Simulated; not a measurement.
# SrCd: a listed cell, distorted in several ways

A set of self-consistent runs on SrCd under moves of single atoms, further strains and shifts, swapped elements, distortions that keep the symmetry, to map its energy surface near the listed cell.

Program: an electronic-structure code. Level of theory: DFT PBEsol, scalar-relativistic, plane waves, PAW. These are calculated values, not measurements.

1 further run of the same task is left out (set aside as unsound or not needed).

**1. The system as given**

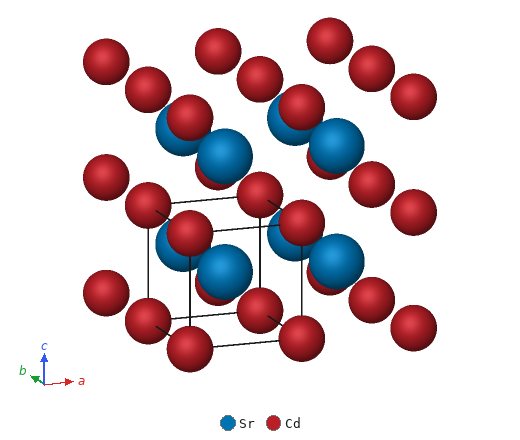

The starting structure, seen slightly off an axis (strontium blue, cadmium red). 2×2×2 cells are drawn. Atoms on the faces are drawn again on the opposite ones.

Structure file:

```
CELL_PARAMETERS angstrom
4.00300 0.00000 0.00000
0.00000 4.00300 0.00000
0.00000 0.00000 4.00300
ATOMIC_POSITIONS crystal
Sr 0.50000 0.50000 0.50000
Cd 0.00000 0.00000 0.00000
```

The structure comes from the Crystallography Open Database.

**2. A distortion of lower symmetry**

Against the listed cell: strain xx, yy, zz, yz, xz, xy = +1.1, +1.1, +4.1, +0.5, -0.5, -0.8 %; atoms moved by 0.06 Å root mean square, at most 0.06 Å.

Contents of input.yaml:

```yaml
crystal:
  lattice:
    - [4.04599222, -0.03130346, -0.02017512]
    - [-0.03130346, 4.04599222, 0.02017512]
    - [-0.02017512, 0.02017512, 4.16608222]
  atoms:
    - { symbol: Sr, position: [0.5105986527, 0.5105986527, 0.5] }
    - { symbol: Cd, position: [-0.0105986527, -0.0105986527, 0.0] }
basis:
  ecutwfc: 420
kpoints:
  mp_grid: { grid: [10, 10, 10] }
hamiltonian:
  xc: pbesol
scf:
  occupations: { method: gaussian, width: 0.1 }
output:
  forces: true
  stress: true
  eigenvalues: true
  write_density: true
  write_potential: true
  elf: true
  volumetric_format: npy
```

Run with:

```
dft run input.yaml --threads 1 --pin off --max-ram 1331MiB --backend cpu --events-out ev --progress --plain --runs-dir out
```

The log of the run, cut to the lines that bear on the results:

```text
Warning: RAYON_NUM_THREADS=1 ignored (pool sized by the plan → 1); use --threads N
[...]
Pseudopotentials: kind: paw
Pseudopotential: Sr, paw, valence charge 10, recommended cutoff 420 eV (normal), Sr.paw
Pseudopotential: Cd, paw, valence charge 20, recommended cutoff 420 eV (normal), Cd.paw
Functional definition: PBEsol
[...]
Crystal: 2 atoms, lattice volume = 68.192 Å³
Basis set: ecut = 420 eV, 1345 PW (Γ), exchange–correlation on 60×60×60 points (8 copies of the dense FFT grid, shifted against one another)
Bands: 19, of which v1, the nominal top of the filled ones, is band 15 counted from 1 (14 counted from 0)
Symmetry: 2 space group operations
Space group: C2 (ITA 5), of the structure as read, at distance tolerance 4.1e-5 Å
k-points: 282 of 1000 (time reversal used)
[...]
SCF iter   1: F=—  HF=-11676.866771 eV  |F-HF|=—  |Δ(HF+E_count)|=         —  Δρ=2.67e-3  dr2=4.21e-3  ethr=1.77e-3  ⟨swp⟩=6.1  Hψ=28437  notcnv=0
[...]
SCF iter   6: F=-11676.867308 eV  HF=-11676.867308 eV  |F-HF|=7.37e-9  |Δ(HF+E_count)|=   1.49e-7  Δρ=7.29e-6  dr2=2.72e-8  ethr=3.33e-10  ⟨swp⟩=12.2  Hψ=42607  notcnv=0
[...]
SCF converged after 6 iterations
Free energy (F): -11676.867308 eV
[...]
E sigma→0 (E₀):  -11676.864067 eV
Entropy (-TS):   -0.006482 eV (-3.241 meV/atom)
Fermi energy:    8.395165 eV
[...]
--- Forces (eV/Å), atoms counted from 1 ---
  atom   1  Sr    -0.13844402    -0.13844402    -0.00000000
  atom   2  Cd     0.13845855     0.13845855     0.00000000
[...]
--- Stress (GPa, compression-positive) ---
       -1.497656       0.332563       0.162492
        0.332563      -1.497656      -0.162492
        0.162492      -0.162492      -2.265182
  P = ⅓ Tr σ = -1.7535 GPa (-17.535 kbar)
--- Band table (eV; the first three rows and the last of 282) ---
  k-point 0: bands = ["-94.0942", "-55.1710", "-55.1697", "-55.1604", "-27.3966", "-9.3633", "-9.3524", "-9.3466", "-0.1342", "-0.1310", "-0.0210", "-0.0069", "0.0076", "2.7647", "9.7182", "9.7373", "11.8663", "12.3501", "12.3930"]
[...]
```

It took 43 s on 1 thread of an Arm CPU, shared host; peak memory 0.58 GiB.

The maps below are laid out on this run's own conventional cell (a, b, c = 5.766, 5.678, 4.166 Å).

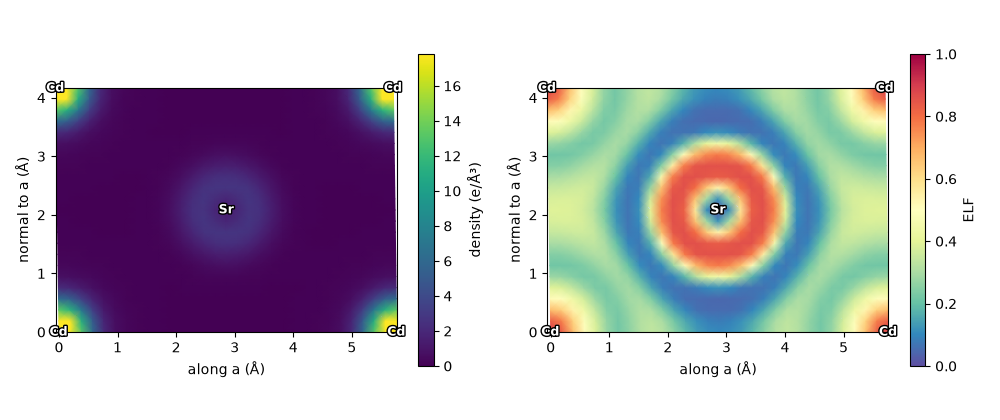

Density (left) and ELF (right) in a lattice plane of the grid's cell (edges 5.77 and 4.17 Å, at 0.011 of the third edge), which holds Sr and Cd. Only atoms in the plane are labelled; the density scale stops at 17.82 e/Å³. Both are smooth fields of the valence electrons: close to the nuclei they are not physical.

**3. A change within the space group**

What differs from the listed cell: strain xx, yy, zz, yz, xz, xy = -1.6, -1.6, -1.6, +0.0, +0.0, +0.0 %.

Contents of input.yaml:

```yaml
crystal:
  lattice:
    - [3.93931227, 0.0, 0.0]
    - [0.0, 3.93931227, 0.0]
    - [0.0, 0.0, 3.93931227]
  atoms:
    - { symbol: Sr, position: [0.5, 0.5, 0.5] }
    - { symbol: Cd, position: [0.0, 0.0, 0.0] }
basis:
  ecutwfc: 420
kpoints:
  mp_grid: { grid: [10, 10, 10] }
hamiltonian:
  xc: pbesol
scf:
  occupations: { method: gaussian, width: 0.1 }
output:
  forces: true
  stress: true
  eigenvalues: true
```

Run with:

```
dft run input.yaml --threads 1 --pin off --max-ram 1331MiB --backend cpu --events-out ev --progress --plain --runs-dir out
```

The log of the run, cut to the lines that bear on the results:

```text
Warning: RAYON_NUM_THREADS=1 ignored (pool sized by the plan → 1); use --threads N
[...]
Pseudopotentials: kind: paw
Pseudopotential: Sr, paw, valence charge 10, recommended cutoff 420 eV (normal), Sr.paw
Pseudopotential: Cd, paw, valence charge 20, recommended cutoff 420 eV (normal), Cd.paw
Functional definition: PBEsol
[...]
Crystal: 2 atoms, lattice volume = 61.131 Å³
Basis set: ecut = 420 eV, 1213 PW (Γ), exchange–correlation on 54×54×54 points (8 copies of the dense FFT grid, shifted against one another)
Bands: 19, of which v1, the nominal top of the filled ones, is band 15 counted from 1 (14 counted from 0)
Symmetry: 48 space group operations
Space group: Pm-3m (ITA 221), of the structure as read, at distance tolerance 3.9e-5 Å
k-points: 56 of 1000
[...]
SCF iter   1: F=—  HF=-11676.910345 eV  |F-HF|=—  |Δ(HF+E_count)|=         —  Δρ=3.24e-3  dr2=5.50e-3  ethr=1.77e-3  ⟨swp⟩=6.0  Hψ=5536  notcnv=0
[...]
SCF iter   6: F=-11676.910266 eV  HF=-11676.910266 eV  |F-HF|=1.78e-9  |Δ(HF+E_count)|=   2.90e-8  Δρ=4.50e-6  dr2=1.14e-8  ethr=3.33e-10  ⟨swp⟩=7.1  Hψ=4862  notcnv=0
[...]
SCF converged after 6 iterations
Free energy (F): -11676.910266 eV
[...]
E sigma→0 (E₀):  -11676.907155 eV
Entropy (-TS):   -0.006223 eV (-3.112 meV/atom)
Fermi energy:    9.631430 eV
[...]
--- Forces (eV/Å), atoms counted from 1 ---
  atom   1  Sr    -0.00000000    -0.00000000    -0.00000000
  atom   2  Cd     0.00000000     0.00000000    -0.00000000
[...]
--- Stress (GPa, compression-positive) ---
        0.905961      -0.000000       0.000000
        0.000000       0.905961       0.000000
        0.000000       0.000000       0.905961
  P = ⅓ Tr σ = 0.9060 GPa (9.060 kbar)
--- Band table (eV; the first three rows and the last of 56) ---
  k-point 0: bands = ["-92.9335", "-54.0043", "-54.0043", "-54.0043", "-25.8953", "-7.8534", "-7.8534", "-7.8534", "0.9769", "0.9769", "1.1536", "1.1536", "1.1536", "3.6698", "10.9853", "10.9853", "13.8012", "13.8012", "13.8012"]
[...]
```

It took 3.2 s on 1 thread of an Arm CPU, shared host; peak memory 0.34 GiB.

**4. A single atom displaced**

What differs from the listed cell: atom 1 (Sr) moved by 0.22 Å.

Contents of input.yaml:

```yaml
crystal:
  lattice:
    - [4.003, 0.0, 0.0]
    - [0.0, 4.003, 0.0]
    - [0.0, 0.0, 4.003]
  atoms:
    - { symbol: Sr, position: [0.5469822633, 0.5269298026, 0.515058706] }
    - { symbol: Cd, position: [0.0, 0.0, 0.0] }
basis:
  ecutwfc: 420
kpoints:
  mp_grid: { grid: [10, 10, 10] }
hamiltonian:
  xc: pbesol
scf:
  occupations: { method: gaussian, width: 0.1 }
output:
  forces: true
  stress: true
  eigenvalues: true
  write_density: true
  write_potential: true
  elf: true
  volumetric_format: npy
```

Run with:

```
dft run input.yaml --threads 1 --pin off --max-ram 1331MiB --backend cpu --events-out ev --progress --plain --runs-dir out
```

The log of the run, cut to the lines that bear on the results:

```text
Warning: RAYON_NUM_THREADS=1 ignored (pool sized by the plan → 1); use --threads N
[...]
Pseudopotentials: kind: paw
Pseudopotential: Sr, paw, valence charge 10, recommended cutoff 420 eV (normal), Sr.paw
Pseudopotential: Cd, paw, valence charge 20, recommended cutoff 420 eV (normal), Cd.paw
Functional definition: PBEsol
[...]
Crystal: 2 atoms, lattice volume = 64.144 Å³
Basis set: ecut = 420 eV, 1237 PW (Γ), exchange–correlation on 54×54×54 points (8 copies of the dense FFT grid, shifted against one another)
Bands: 19, of which v1, the nominal top of the filled ones, is band 15 counted from 1 (14 counted from 0)
Symmetry: 1 space group operations
Space group: P1 (ITA 1), of the structure as read, at distance tolerance 4.0e-5 Å
k-points: 504 of 1000 (time reversal used)
[...]
SCF iter   1: F=—  HF=-11676.864265 eV  |F-HF|=—  |Δ(HF+E_count)|=         —  Δρ=2.96e-3  dr2=4.61e-3  ethr=1.77e-3  ⟨swp⟩=6.0  Hψ=50335  notcnv=0
[...]
SCF iter   6: F=-11676.864811 eV  HF=-11676.864811 eV  |F-HF|=6.44e-9  |Δ(HF+E_count)|=   1.16e-7  Δρ=6.34e-6  dr2=2.70e-8  ethr=3.33e-10  ⟨swp⟩=9.5  Hψ=75251  notcnv=0
[...]
SCF converged after 6 iterations
Free energy (F): -11676.864811 eV
[...]
E sigma→0 (E₀):  -11676.861651 eV
Entropy (-TS):   -0.006319 eV (-3.160 meV/atom)
Fermi energy:    9.067807 eV
[...]
--- Forces (eV/Å), atoms counted from 1 ---
  atom   1  Sr    -0.36790077    -0.21955040    -0.12450751
  atom   2  Cd     0.36798409     0.21959694     0.12453350
[...]
--- Stress (GPa, compression-positive) ---
       -0.226892       0.331912       0.188645
        0.331912      -0.069356       0.113326
        0.188645       0.113326      -0.012409
  P = ⅓ Tr σ = -0.1029 GPa (-1.029 kbar)
--- Band table (eV; the first three rows and the last of 504) ---
  k-point 0: bands = ["-93.4781", "-54.5533", "-54.5496", "-54.5462", "-26.5647", "-8.5312", "-8.5260", "-8.5236", "0.4530", "0.4597", "0.5996", "0.6129", "0.6131", "3.2571", "10.3359", "10.3971", "13.0428", "13.0901", "13.2169"]
[...]
```

It took 75 s on 1 thread of an Arm CPU, shared host; peak memory 0.77 GiB.

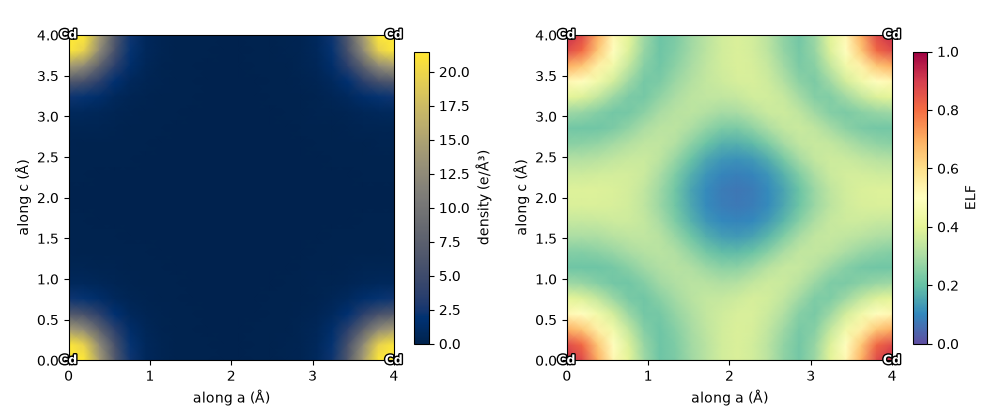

Density (left) and ELF (right) in a lattice plane of the grid's cell (edges 4.00 and 4.00 Å, at 0.000 of the third edge), which holds Cd. Only atoms in the plane are labelled; the density scale stops at 21.49 e/Å³. Both are smooth fields of the valence electrons: close to the nuclei they are not physical.

(Continued in part 2 of 2.)
